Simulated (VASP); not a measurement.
# Magnetic order in a calculation of MgCr₂O₄

MgCr₂O₄ in the tetragonal space group I4₁/amd. Collinear spins, PBE+U in VASP. Arrows show the moments; their direction in space is only a way to draw them. Other atoms are drawn small. Thin lines mark a cell that repeats in the calculation.

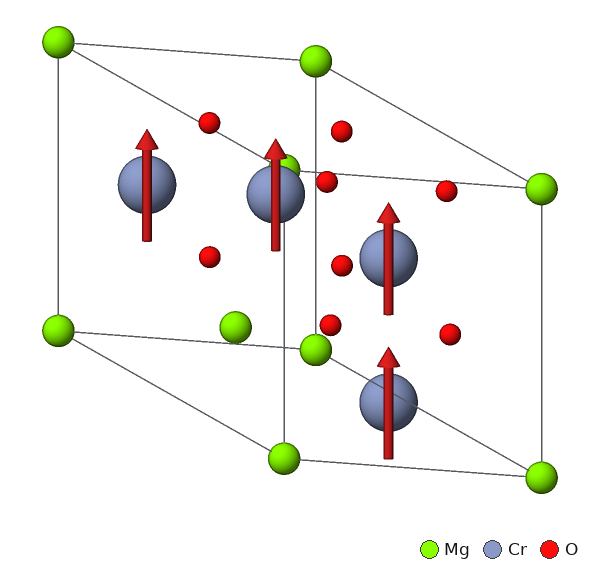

The Cr atoms carry 2.95 μB each, as VASP attributes them to the atoms. All Cr moments point the same way: the order is ferromagnetic. Whether this order is the lowest in energy takes runs of other orders to tell.

Cost of the run (VASP, SCF, PBE+U, spin-polarised, MgCr2O4, 14 atoms, k-mesh 8×8×8, cutoff 480 eV): 4 min of wall time on 4 MPI ranks of AMD EPYC 7R43 (Zen 3), shared host.
